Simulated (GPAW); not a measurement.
# X-ray absorption near the Mg K edge of NaMgF₃: what the core hole does

NaMgF₃ (space group Pm3̄m, No. 221), with a = 3.951 Å. Nearest to the absorbing atom are six F at 1.98 Å. GPAW gave the spectrum, with LDA and dipole transitions into the empty bands. The lines are broadened by a Gaussian of 0.9 eV full width that widens to 3.5 eV at 25 eV.

Both curves are for the same site and scaled to the same mean over the first 17 eV, so a change of the whole doesn't show. Each counts energy from its own lowest empty level.

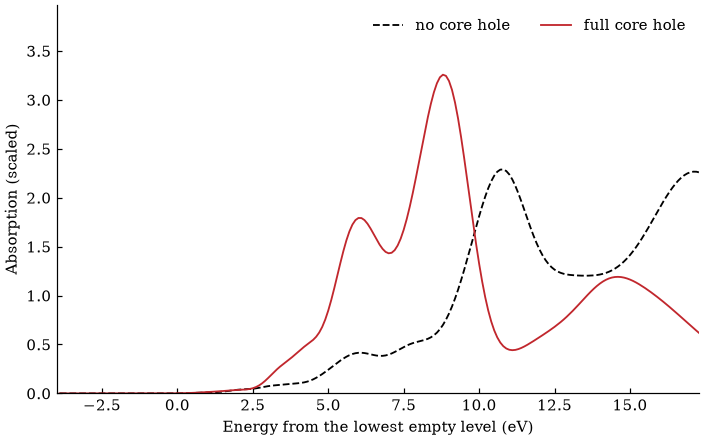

With the hole, the first 6 eV of the scaled curve hold 3.6 times the weight that they hold without it. Point by point the curves differ by up to 79 % of the greatest height. One expects this: the hole pulls the empty states of its own atom down. Only 5.6 Å part a hole from its images, so a larger cell could change the shape somewhat. The run says nothing on whether this crystal structure is the stable one.

Values given without a source come from calculations.

Run times and hardware (GPAW, LDA, NaMgF3, cutoff 500 eV), all on 4 MPI ranks of Intel Xeon Platinum 8488C (Sapphire Rapids), shared host:

| run | atoms | k-mesh | spectrum's k-mesh | empty bands | core hole | wall time |
| --- | --- | --- | --- | --- | --- | --- |
| SCF | 5 | 6×6×6 | – | – | – | 6.2 s |
| core-level spectrum | 5 | 6×6×6 | 6×6×6 | 40 | – | 10 s |
| core-level spectrum | 10 | 5×5×5 | 6×6×6 | 76 | FCH | 26 s |
